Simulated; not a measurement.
**Cost against accuracy in the optics of BAs**

Settings are changed, step by step, from a base run on BAs.

Program: an electronic-structure code. Level of theory: DFT, PBE, plane-wave PAW, default files, scalar-relativistic, independent-particle optical response without local fields. Results are calculated unless marked as measured.

## Step 1: Set-up

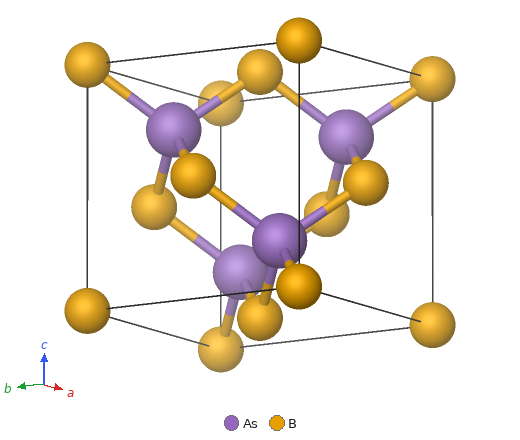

The starting structure, seen from a free direction (arsenic purple, boron orange). This picture shows the conventional cell, with its axes. Bonds to atoms that aren't drawn are left out. Some periodic images of atoms are drawn too.

## Step 2: Spectrum

With the density converged, the vertical transitions are summed over the zone.

input.yaml

```yaml
crystal:
  lattice:
    - [0.0, 2.3885, 2.3885]
    - [2.3885, 0.0, 2.3885]
    - [2.3885, 2.3885, 0.0]
  atoms:
    - { symbol: As, position: [0.75, 0.75, 0.75] }
    - { symbol: B, position: [0.0, 0.0, 0.0] }
kpoints:
  mp_grid: { grid: [8, 8, 8] }
scf:
  occupations: { method: fixed }
hamiltonian:
  xc: pbe
  pseudopotentials: { kind: paw }
output:
  optics:
    e_range: [0, 20]
    de: 0.05
    sigma: 0.15
    nscf_kmesh: { grid: [10, 10, 10] }
    bands: { spectra_wanted_up_to: 20 }
```

On the command line:

```
> dft run input.yaml --threads 4 --pin off --max-ram 8192MiB --backend cpu --events-out ev --progress --plain --runs-dir out
```

Numbers of over 12 decimals in the logs are rounded to 6 here.

The log of the run:

```text
[...]
Crystal: 2 atoms, lattice volume = 27.252 Å³
Basis set: ecut = 420 eV, 531 PW (Γ)
Bands: 13, of which v1, the nominal top of the filled ones, is band 9 counted from 1 (8 counted from 0)
[...]
Space group: F-43m (ITA 216), of the structure as read, at distance tolerance 3.0e-5 Å
k-points: 29 of 512 (time reversal used)
[...]
preconditioner: auto → none  [insulator: Δε(μ)=1.198 eV  Ē_g=12.415 eV  n_scr=8 (ndim 8)  ℏωp=20.1 eV  f_vac=0.001  ε∞_Penn≈3.6]
[...]
SCF 1 converged in 8 iterations: F = -5012.098094 eV  dr2 = 4.25e-12
[...]
SCF converged after 8 iterations
Free energy (F): -5012.098094 eV
[...]
Fermi energy:    11.126702 eV
[...]
(head of the table of spectra)
# eps_inf(xx yy zz) = 10.101798 10.101798 10.101798
# eps_inf_bands = all
# eps_inf_summed_bands(xx yy zz) = 10.063282 10.063282 10.063282
# eps_inf_completed(xx yy zz) = 10.101798 10.101798 10.101798
# k_sum = mesh_cells
# eps2_relative_error = 0.0020
# eps_inf_relative_error = 0.0037
# f_sum_n_eff(xx yy zz) = 8.543207 8.543207 8.543207 of n_electrons = 18.000000
# f_sum_n_eff_momentum_only(xx yy zz) = 8.291203 8.291203 8.291203
# n_bands = 25
# n_bands_set_by = photon_energy
# valid_up_to_ev = 30.825114
# evaluated_top_ev = 73.400000
# all_electron_strengths = true
# band_completion = completed
# lanczos_steps = 6
# wanted_up_to_ev = 20.000000
# change_inside_cells = 0.0001 (estimated)
```

The job ended after 3.6 s (4 threads of Intel Xeon Platinum 8488C (Sapphire Rapids), shared host; peak memory 0.65 GiB; 13 s of CPU time).

Numbers from this step:

```
electronic dielectric constant ε∞, mean over x, y and z (by symmetry where fewer were run)                                                          : 10.10
absorption onset, first axis (α over 10⁴ cm⁻¹, or the direct gap if that lies higher)                                                               : 3.281 eV
main peak of Im epsilon, first axis                                                                                                                 : 5.594 eV
photocurrent from vertical transitions in a film 500 nm thick on a perfect mirror (two passes), AM1.5G, no front reflection, all carriers collected : 0.8652 mA/cm²
least direct gap on the mesh                                                                                                                        : 3.281 eV
bands summed                                                                                                                                        : 25
spectra valid up to                                                                                                                                 : 30.83 eV
program's estimate of the k-sum error in Im epsilon                                                                                                 : 0.2 %
electrons in the f-sum                                                                                                                              : 8.543
```

The Im ε, any direction has structure finer than the step of the table below, so its rows give means over 2 eV, whole bins alone (the curve runs from 0 to 20 eV). Peaks (eV: height): 5.6: 43.2.

Table of Im ε, any direction by photon energy; means over each step:

| photon energy (eV) | Im ε, any direction |
| --- | --- |
| 2 | 1.3e-4 |
| 4 | 8.90 |
| 6 | 21.4 |
| 8 | 6.55 |
| 10 | 2.31 |
| 12 | 1.43 |
| 14 | 0.908 |
| 16 | 0.574 |
| 18 | 0.424 |

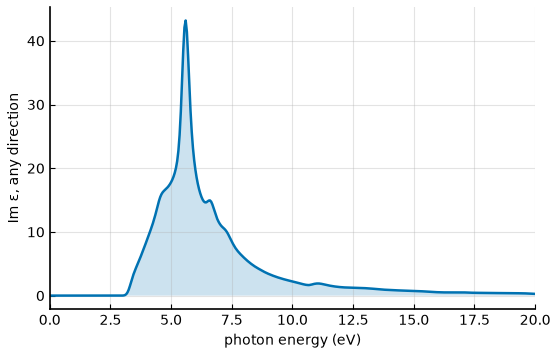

Im ε, any direction against photon energy.

## Step 3: Spin-orbit coupling

Does spin-orbit coupling matter here? It needs spinor wave functions, so it costs several times more.

This step: DFT, PBE, plane-wave PAW, default files, with spin-orbit coupling, independent-particle optical response without local fields.

Edit input.yaml of step 2 so:

```diff
@@ -14,3 +14,6 @@
   xc: pbe
-  pseudopotentials: { kind: paw }
+  pseudopotentials: { kind: paw_fr }
+magnetization:
+  noncollinear: true
+  spin_orbit: true
 output:
```

The log of the run:

```text
[...]
Crystal: 2 atoms, lattice volume = 27.252 Å³
Basis set: ecut = 420 eV, 531 PW (Γ)
Bands: 26, of which v1, the nominal top of the filled ones, is band 18 counted from 1 (17 counted from 0)
[...]
k-points: 29 of 512 (time reversal used)
[...]
SCF 1 converged in 9 iterations: F = -5012.224295 eV  dr2 = 3.58e-13
[...]
SCF converged after 9 iterations
Magnetization: |M| = 0.0000 μB,  M = (+0.0000, +0.0000, +0.0000) μB
[...]
Free energy (F): -5012.224295 eV
[...]
Fermi energy:    11.191029 eV
[...]
(head of the table of spectra)
# eps_inf(xx yy zz) = 10.103490 10.103490 10.103490
# eps_inf_bands = all
# eps_inf_summed_bands(xx yy zz) = 10.064244 10.064244 10.064244
# eps_inf_completed(xx yy zz) = 10.103490 10.103490 10.103490
# k_sum = mesh_cells
# eps2_relative_error = 0.0018
# eps_inf_relative_error = 0.0037
# f_sum_n_eff(xx yy zz) = 8.503996 8.503996 8.503996 of n_electrons = 18.000000
# f_sum_n_eff_momentum_only(xx yy zz) = 8.276132 8.276132 8.276132
# n_bands = 49
# n_bands_set_by = photon_energy
# valid_up_to_ev = 30.776864
# evaluated_top_ev = 73.850000
# all_electron_strengths = true
# band_completion = completed
# lanczos_steps = 6
# wanted_up_to_ev = 20.000000
# change_inside_cells = 0.0001 (estimated)
```

Elapsed: 18 s, on 4 threads; peak memory 0.98 GiB; 69 s of CPU time.

Read-outs, printed or worked out from the files:

```
absorption onset, first axis (α over 10⁴ cm⁻¹, or the direct gap if that lies higher)                                                               : 3.075 eV
main peak of Im epsilon, first axis                                                                                                                 : 5.593 eV
photocurrent from vertical transitions in a film 500 nm thick on a perfect mirror (two passes), AM1.5G, no front reflection, all carriers collected : 1.401 mA/cm²
least direct gap on the mesh                                                                                                                        : 3.075 eV
bands summed                                                                                                                                        : 49
spectra valid up to                                                                                                                                 : 30.78 eV
program's estimate of the k-sum error in Im epsilon                                                                                                 : 0.18 %
electrons in the f-sum                                                                                                                              : 8.504
```

The Im ε has structure finer than the step of the table below, so its rows give means over 1 eV, whole bins alone (the curve runs from 0 to 20 eV). Peaks (eV: height): base run 5.6: 43.2; spin-orbit coupling 5.6: 43.0.

The runs together. Table of Im ε by photon energy; means over each step:

| photon energy (eV) | base run | spin-orbit coupling |
| --- | --- | --- |
| 2 | 0 | 0 |
| 3 | 0.666 | 0.747 |
| 4 | 8.86 | 8.83 |
| 5 | 20.1 | 20.0 |
| 6 | 24.3 | 24.4 |
| 7 | 11.8 | 11.7 |
| 8 | 6.10 | 6.12 |
| 9 | 3.49 | 3.50 |
| 10 | 2.22 | 2.22 |
| 11 | 1.76 | 1.77 |
| 12 | 1.36 | 1.36 |
| 13 | 1.15 | 1.15 |
| 14 | 0.886 | 0.888 |
| 15 | 0.731 | 0.730 |
| 16 | 0.546 | 0.549 |
| 17 | 0.488 | 0.488 |
| 18 | 0.414 | 0.415 |
| 19 | 0.383 | 0.383 |

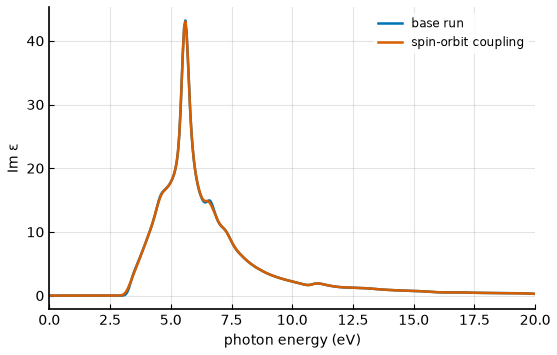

Im ε against photon energy.

ε∞ stays at 10.1, the least direct gap goes from 3.28 to 3.08 eV, the onset goes from 3.28 to 3.08 eV and the main peak stays at 5.59 eV, at 5.0 times the base run's time.

## Step 4: What came out

| Item | Value |
| --- | --- |
| electronic dielectric constant ε∞, mean over x, y and z (by symmetry where fewer were run) (independent particles) | 10.1 |
| absorption onset, first axis (α over 10⁴ cm⁻¹, or the direct gap if that lies higher) | 3.28 eV |
| main peak of Im epsilon, first axis | 5.59 eV |
| photocurrent from vertical transitions in a film 500 nm thick on a perfect mirror (two passes), AM1.5G, no front reflection, all carriers collected | 0.865 mA/cm² |

In words: ε∞ changes by under 1 % in “spin-orbit coupling”. Lines 0.15 eV wide carry a tail of absorption under the direct gap, past the threshold already at 3.16 eV. Excitons and phonon-assisted transitions are missing, and so are local fields; PBE gaps are as a rule too small, which pulls the onset down and ε∞ up. In the base run ε includes the program's bounded estimate of what the bands above those summed add.

[Logs are printed without paths, hosts, clocks, repeated set-up lines and the standing remarks that a program may print on its own settings, such as how far it seeks lower states.]

[Hosts, paths, dates, database ids (printed as entryN), source tags and the programs' standing remarks are cut or masked in the printed files.]
